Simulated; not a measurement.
**AgBr (Bromargyrite): the PBE gap against the wavefunction cutoff**

Aim: see how gap, energy and time of AgBr (Bromargyrite) follow the wavefunction cutoff.

Calculated with an electronic-structure code; DFT, PBE, plane waves, PAW; PAW set soft_1.

## (1) Set-up

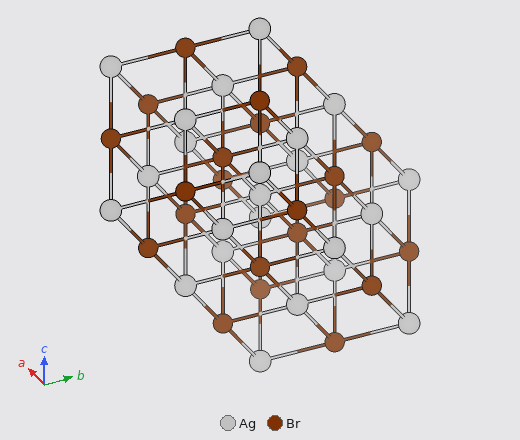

The cell as given, from a free direction (silver light grey, bromine brown). 2×1×1 cells are drawn. This picture shows the conventional cell, with its axes. Some periodic images of atoms are drawn too.

As a file:

```cif
data_structure
_symmetry_space_group_name_H-M 'P 1'
_symmetry_Int_Tables_number 1
_cell_length_a 4.0832
_cell_length_b 4.0832
_cell_length_c 4.0832
_cell_angle_alpha 60.000
_cell_angle_beta 60.000
_cell_angle_gamma 60.000
_cell_volume 48.14
loop_
_atom_site_label
_atom_site_type_symbol
_atom_site_fract_x
_atom_site_fract_y
_atom_site_fract_z
_atom_site_occupancy
Ag1 Ag 0.00000 0.00000 0.00000 1
Br2 Br 0.50000 0.50000 0.50000 1
```

The cell and positions come from the Crystallography Open Database and are kept as given unless a step says otherwise.

## (2) Wavefunction cutoff: 190 eV

The input, input.yaml:

```yaml
crystal:
  lattice:
    - [0.0, 2.88725, 2.88725]
    - [2.88725, 0.0, 2.88725]
    - [2.88725, 2.88725, 0.0]
  atoms:
    - { symbol: Ag, position: [0.0, 0.0, 0.0] }
    - { symbol: Br, position: [0.5, 0.5, 0.5] }
kpoints:
  mp_grid: { grid: [8, 8, 8] }
  band_path:
    path:
      - [0.0, 0.0, 0.0]
      - [0.5, 0.0, 0.5]
      - [0.625, 0.25, 0.625]
      - [0.375, 0.375, 0.75]
      - [0.5, 0.5, 0.5]
      - [0.5, 0.25, 0.75]
    npoints: 1
hamiltonian:
  xc: pbe
  pseudopotentials: { kind: paw, paw: { folder: soft_1 } }
scf:
  occupations: { method: fermi_dirac, width: 0.02 }
  n_extra_bands: 4
  max_iter: 80
output:
  eigenvalues: true
  write_density: true
  write_potential: true
  elf: true
  volumetric_format: npy
basis:
  ecutwfc: 190.0
```

Started as:

```console
dft run input.yaml --threads 3 --pin off --max-ram 92160MiB --backend cuda --events-out ev --progress --plain --runs-dir out --devices 1 --max-vram 13GiB
```

Numbers of over 12 decimals in the logs are rounded to 6 here.

The log of the run:

```text
Warning: basis.ecutwfc = 190 eV is below the records' recommended 420 eV, and the density's cutoff is lower with it unless basis.ecutrho_ratio is high enough to keep the records' density cutoff: compare with a run at a higher cutoff
scf.n_extra_bands = 4 over 13 filled bands (N_el = 26.0): the run solves 17 bands
GPUs: using 1 of 1 available (devices: 1).
Engine: dft, x86_64-unknown-linux-gnu
Pseudopotentials: kind: paw
Pseudopotential: Ag, paw, valence charge 19, recommended cutoff 420 eV (normal), soft_1/Ag.paw
Pseudopotential: Br, paw, valence charge 7, recommended cutoff 420 eV (normal), soft_1/Br.paw
Functional definition: PBE
  parameter kappa = 0.804
  parameter beta = 0.066725
  exchange = pbe_x(kappa = kappa, mu = beta*pi^2/3)
  correlation = pbe_c(beta = beta)
device memory: the entry about to start is reckoned to put 0.6 GiB on a device that reports 53.0 GiB free (of which the cap on the GPU budget leaves the run 13.0 GiB)
GPU FFT provider: cuFFT
GPU libraries: cuBLAS 13.8.2, cuFFT 12.4.0, cuSOLVER 12.3.4
Crystal: 2 atoms, lattice volume = 48.137 Å³
Basis set: ecut = 190 eV, 283 PW (Γ)
Bands: 17, of which v1, the nominal top of the filled ones, is band 13 counted from 1 (12 counted from 0)
Symmetry: 48 space group operations
Space group: Fm-3m (ITA 225), of the structure as read, at distance tolerance 3.6e-5 Å
k-points: 29 of 512
Non-local potential: Ag, projectors of the file, l = 0: 3, l = 1: 2, l = 2: 2, l = 3: 1
Non-local potential: Br, projectors of the file, l = 0: 2, l = 1: 2, l = 2: 2
PAW form: soft (Blöchl's): semilocal exchange-correlation on the pseudo side does not see the compensation charge
PAW one-centre angular grid: Ag, 590 points (default); XC on 64 Gauss nodes
PAW one-centre angular grid: Br, 110 points (default); XC on 64 Gauss nodes
Initial density: superposition of atomic densities (chi_scale 0.1, normalization cell, long waves kept (reshape's long-wave potential 0.00 eV rms))
Initial wavefunctions: pseudopotential atomic-orbital guess
GPU buffer pool allocated for 8000 grid points (all kernels)
GPU transforms: local potential and band sums: pruned to the plane-wave sphere, on 18×20×20
Functional: x = pbe(κ = 0.804, μ = 0.219515), c = pbe(β = 0.066725)
SCF iter   1: F=—  HF=-10362.974546 eV  |F-HF|=—  |Δ(HF+E_count)|=         —  Δρ=8.46e-2  dr2=1.57e0  ethr=3.10e-3  ⟨swp⟩=4.8  Hψ=2127  notcnv=0
preconditioner: auto → none  [insulator: Δε(μ)=0.368 eV  Ē_g=10.618 eV  σ=0.020 eV  W_gap=1.00  n_scr=14 (ndim 8)  ℏωp=22.7 eV  f_vac=0.011  D(μ)=0.00/eV (n_scr^D=0)  ε∞_Penn≈5.6]
SCF iter   2: F=—  HF=-10362.154900 eV  |F-HF|=—  |Δ(HF+E_count)|=   8.20e-1  Δρ=2.50e-2  dr2=1.53e-1  ethr=3.10e-3  ⟨swp⟩=2.0  Hψ=1218  notcnv=0
SCF iter   3: F=—  HF=-10362.108445 eV  |F-HF|=—  |Δ(HF+E_count)|=   4.65e-2  Δρ=1.05e-2  dr2=1.88e-2  ethr=5.88e-4  ⟨swp⟩=2.6  Hψ=816  notcnv=0
SCF iter   4: F=—  HF=-10362.105258 eV  |F-HF|=—  |Δ(HF+E_count)|=   3.19e-3  Δρ=2.72e-3  dr2=4.46e-3  ethr=7.22e-5  ⟨swp⟩=2.0  Hψ=1204  notcnv=0
SCF iter   5: F=—  HF=-10362.104070 eV  |F-HF|=—  |Δ(HF+E_count)|=   1.19e-3  Δρ=5.11e-4  dr2=7.54e-5  ethr=1.71e-5  ⟨swp⟩=2.0  Hψ=797  notcnv=0
SCF iter   6: F=—  HF=-10362.104429 eV  |F-HF|=—  |Δ(HF+E_count)|=   3.59e-4  Δρ=3.83e-5  dr2=4.89e-7  ethr=2.90e-7  ⟨swp⟩=2.0  Hψ=682  notcnv=0
SCF iter   7: F=-10362.104429 eV  HF=-10362.104429 eV  |F-HF|=2.00e-9  |Δ(HF+E_count)|=   4.65e-8  Δρ=2.86e-6  dr2=2.12e-9  ethr=3.85e-10  ⟨swp⟩=3.2  Hψ=1722  notcnv=0
SCF 1 converged in 7 iterations: F = -10362.104429 eV  dr2 = 2.12e-9
[...]
device memory: the entry about to start is reckoned to put 0.6 GiB on a device that reports 49.0 GiB free (of which the cap on the GPU budget leaves the run 13.0 GiB)
NSCF: frozen V_eff on 6 k-points
SCF converged after 7 iterations
Free energy (F): -10362.104429 eV
Harris-Foulkes:  -10362.104429 eV  (|F-HF|=2.00e-9)
Internal energy: -10362.104429 eV  (E = F + TS)
E sigma→0 (E₀):  -10362.104429 eV
Fermi energy:    8.213146 eV
--- Per-component energies (eV) ---
  E_band       = -399.283450
  E_kinetic    = 633.426029
  E_local      = -3186.356051  (includes V_loc(G=0)·N_el)
  E_nonlocal   = 63.350312
  E_hartree    = 1456.479413
  E_xc         = -361.011292
  E_vxc        = -316.837420  (∫ρ·V_xc dr)
  E_paw        = -6262.796090  (= ΣΔE_a)
  E_vpaw       = -505.827729  (= ΣTr[D̂ρ^β])
  E_aug_tail   = 0.004509  (compensation charges beyond the density's cutoff)
  E_ewald      = -2705.201259
  E_smearing   = -0.000000  (= −TS)
  E_closure    = 0.000000  (closes the sum)
  Σ components = -10362.104429   (vs F -10362.104429, Δ=0.00e0)
--- Band table (eV; the first three rows and the last of 29) ---
  k-point 0: bands = [... 9 lower, 4.4774, 6.0307, 6.0307, 6.0307, 8.7098, 17.9025, 17.9025, 17.9025]
  k-point 1: bands = [... 9 lower, 4.3105, 5.4613, 6.2952, 6.2952, 9.4900, 16.5190, 17.5219, 17.5219]
  k-point 2: bands = [... 9 lower, 4.3796, 5.0102, 6.9226, 6.9226, 10.8307, 15.0950, 16.2540, 16.2540]
  k-point 28: bands = [... 9 lower, 4.8713, 5.1253, 5.1253, 6.0838, 11.6259, 15.2534, 15.6361, 15.6361]
```

Elapsed: 6 s, on 1 × NVIDIA H100 80GB HBM3 (shared by 6 runs) with 3 threads of AMD EPYC 7R13 (Zen 3), shared host; peak memory 0.92 GiB.

Numbers from this step:

- gap: 1.037 eV
- valence top at: L
- conduction bottom at: Γ
- least direct gap: 2.679 eV

The gap is indirect, with the least direct gap 1.64 eV higher.

## (3) Wavefunction cutoff: 290 eV

input.yaml, as its differences from that of step 2:

```diff
@@ -23,3 +23,3 @@
 scf:
-  occupations: { method: fermi_dirac, width: 0.02 }
+  occupations: { method: fixed }
   n_extra_bands: 4
@@ -33,2 +33,2 @@
 basis:
-  ecutwfc: 190.0
+  ecutwfc: 290.0
```

The log of the run:

```text
[...]
GPUs: using 1 of 1 available (devices: 1).
[...]
GPU FFT provider: cuFFT
GPU libraries: cuBLAS 13.8.2, cuFFT 12.4.0, cuSOLVER 12.3.4
Crystal: 2 atoms, lattice volume = 48.137 Å³
Basis set: ecut = 290 eV, 537 PW (Γ)
Bands: 17, of which v1, the nominal top of the filled ones, is band 13 counted from 1 (12 counted from 0)
[... 1 set-up line as in the run before ...]
[...]
k-points: 29 of 512
[...]
Fermi energy:    7.865606 eV
[...]
--- Band table (eV; the first three rows and the last of 29) ---
  k-point 0: bands = [... 9 lower, 5.1309, 6.0118, 6.0118, 6.0118, 8.5741, 17.8125, 17.8125, 17.8125]
  k-point 1: bands = [... 9 lower, 5.1724, 5.6540, 6.4565, 6.4565, 9.4076, 16.4786, 17.4365, 17.4365]
  k-point 2: bands = [... 9 lower, 5.2735, 5.6097, 7.1258, 7.1258, 10.7513, 15.0453, 16.1285, 16.1285]
  k-point 28: bands = [... 9 lower, 5.5362, 5.6318, 5.6318, 6.3855, 11.6528, 15.0306, 15.5583, 15.5583]
[key lines of the parts left out:]
SCF converged after 8 iterations
Free energy (F): -10374.261803 eV
```

Elapsed: 7 s, on 1 × NVIDIA H100 80GB HBM3 (shared by 6 runs) with 3 threads; peak memory 0.88 GiB.

Numbers from this step:

```yaml
gap: 0.7085 eV
valence_top_at: L
conduction_bottom_at: k = Γ
least_direct_gap: 2.562 eV
```

The gap is 0.709 eV, −0.328 eV from the run before at this level.

## (4) Wavefunction cutoff: 420 eV (the default)

input.yaml, the sections that differ from step 3:

```yaml
kpoints:
  mp_grid: { grid: [8, 8, 8] }
  band_path:
    path:
      - [[0.0, 0.0, 0.0], [0.5, 0.0, 0.5], [0.625, 0.25, 0.625]]
      - [[0.375, 0.375, 0.75], [0.0, 0.0, 0.0], [0.5, 0.5, 0.5], [0.5, 0.25, 0.75], [0.5, 0.0, 0.5]]
    npoints: 10
scf:
  occupations: { method: fermi_dirac, width: 0.02 }
  n_extra_bands: 4
# crystal, hamiltonian, output: as in step 3
# basis: removed
```

The log of the run:

```text
[...]
GPUs: using 1 of 1 available (devices: 1).
[...]
GPU FFT provider: cuFFT
GPU libraries: cuBLAS 13.8.2, cuFFT 12.4.0, cuSOLVER 12.3.4
Crystal: 2 atoms, lattice volume = 48.137 Å³
Basis set: ecut = 420 eV, 941 PW (Γ)
Bands: 17, of which v1, the nominal top of the filled ones, is band 13 counted from 1 (12 counted from 0)
[... 1 set-up line as in the run before ...]
[...]
k-points: 29 of 512
[...]
Fermi energy:    8.244920 eV
[...]
--- Band table (eV; the first three rows and the last of 29) ---
  k-point 0: bands = [... 9 lower, 5.1616, 6.0139, 6.0139, 6.0139, 8.5596, 17.8111, 17.8111, 17.8111]
  k-point 1: bands = [... 9 lower, 5.2027, 5.6671, 6.4666, 6.4666, 9.3946, 16.4765, 17.4326, 17.4326]
  k-point 2: bands = [... 9 lower, 5.3045, 5.6317, 7.1408, 7.1408, 10.7420, 15.0425, 16.1251, 16.1251]
  k-point 28: bands = [... 9 lower, 5.5603, 5.6545, 5.6545, 6.4023, 11.6448, 15.0243, 15.5567, 15.5567]
[key lines of the parts left out:]
SCF converged after 8 iterations
Free energy (F): -10374.433266 eV
```

It took 4.2 s on 1 × NVIDIA H100 80GB HBM3 (shared by 6 runs) with 3 threads; peak memory 0.9 GiB.

Numbers from this step:

```yaml
gap: 0.6758 eV
valence_top_at: L
conduction_bottom_at: Γ
least_direct_gap: 2.546 eV
```

The gap is 0.676 eV, −0.033 eV from the run before at this level.

## (5) Wavefunction cutoff: 630 eV

input.yaml, the sections that differ from step 4:

```yaml
kpoints:
  mp_grid: { grid: [8, 8, 8] }
  band_path:
    path:
      - [0.0, 0.0, 0.0]
      - [0.5, 0.0, 0.5]
      - [0.625, 0.25, 0.625]
      - [0.375, 0.375, 0.75]
      - [0.5, 0.5, 0.5]
      - [0.5, 0.25, 0.75]
    npoints: 1
scf:
  occupations: { method: fixed }
  n_extra_bands: 4
  max_iter: 80
output:
  eigenvalues: true
basis:
  ecutwfc: 630.0
# crystal, hamiltonian: as in step 4
```

The log of the run:

```text
[...]
GPUs: using 1 of 1 available (devices: 1).
[...]
GPU FFT provider: cuFFT
GPU libraries: cuBLAS 13.8.2, cuFFT 12.4.0, cuSOLVER 12.3.4
Crystal: 2 atoms, lattice volume = 48.137 Å³
Basis set: ecut = 630 eV, 1759 PW (Γ)
Bands: 17, of which v1, the nominal top of the filled ones, is band 13 counted from 1 (12 counted from 0)
[... 1 set-up line as in the run before ...]
[...]
k-points: 29 of 512
[...]
Fermi energy:    7.882417 eV
[...]
--- Band table (eV; the first three rows and the last of 29) ---
  k-point 0: bands = [... 9 lower, 5.1598, 6.0134, 6.0134, 6.0134, 8.5596, 17.8103, 17.8103, 17.8103]
  k-point 1: bands = [... 9 lower, 5.2009, 5.6661, 6.4657, 6.4657, 9.3946, 16.4759, 17.4319, 17.4319]
  k-point 2: bands = [... 9 lower, 5.3026, 5.6301, 7.1396, 7.1396, 10.7418, 15.0420, 16.1244, 16.1244]
  k-point 28: bands = [... 9 lower, 5.5584, 5.6528, 5.6528, 6.4010, 11.6446, 15.0237, 15.5562, 15.5562]
[key lines of the parts left out:]
SCF converged after 8 iterations
Free energy (F): -10374.436472 eV
```

The job ended after 3.9 s (1 × NVIDIA H100 80GB HBM3 (shared by 6 runs) with 3 threads; peak memory 0.88 GiB).

This step gave:

```yaml
gap: 0.6772 eV
valence_top_at: L
conduction_bottom_at: Γ
least_direct_gap: 2.546 eV
```

The gap is 0.677 eV, +0.001 eV from the run before at this level.

## (6) The series

Differences are against the last row; a negative gap means that bands overlap, and a run with a band path holds that path's time. Times are wall times on 1 × NVIDIA H100 80GB HBM3 (shared by 6 runs) with 3 threads of AMD EPYC 7R13 (Zen 3), shared host, good to a factor of about two.

```
wavefunction cutoff  gap (eV)  direct gap (eV)  gap error (eV)  energy error (meV/atom)  irreducible k   time
             190 eV     1.037            2.679          +0.359                  +6166.0             29    6 s
             290 eV     0.709            2.562          +0.031                    +87.3             29    7 s
             420 eV     0.676            2.546          −0.001                     +1.6             29  4.2 s
             630 eV     0.677            2.546          +0.000                     +0.0             29  3.9 s
```

## (7) What came out

| Item | Value |
| --- | --- |
| 190 eV | 1.037 eV |
| 290 eV | 0.709 eV |
| 420 eV | 0.676 eV |
| 630 eV | 0.677 eV |

**Reading.** The gap holds to 0.02 eV from 420 eV on. At 190 eV the gap is off by +0.359 eV and the energy by +6166 meV/atom.

[Paths, hosts, dates, memory and timing lines, banners, echoed tables and standing remarks are left out of the program output.]

[Logs are printed without paths, hosts, clocks, repeated set-up lines and the standing remarks that a program may print on its own settings, such as how far it seeks lower states.]

[Runs of the session that timed out or met a known fault of the program may be left out.]

[Cells called generated may have been cut or substituted from an entry of the Crystallography Open Database or the Materials Project.]

[Hosts, paths, dates, database ids (printed as entryN), source tags and the programs' standing remarks are cut or masked in the printed files.]
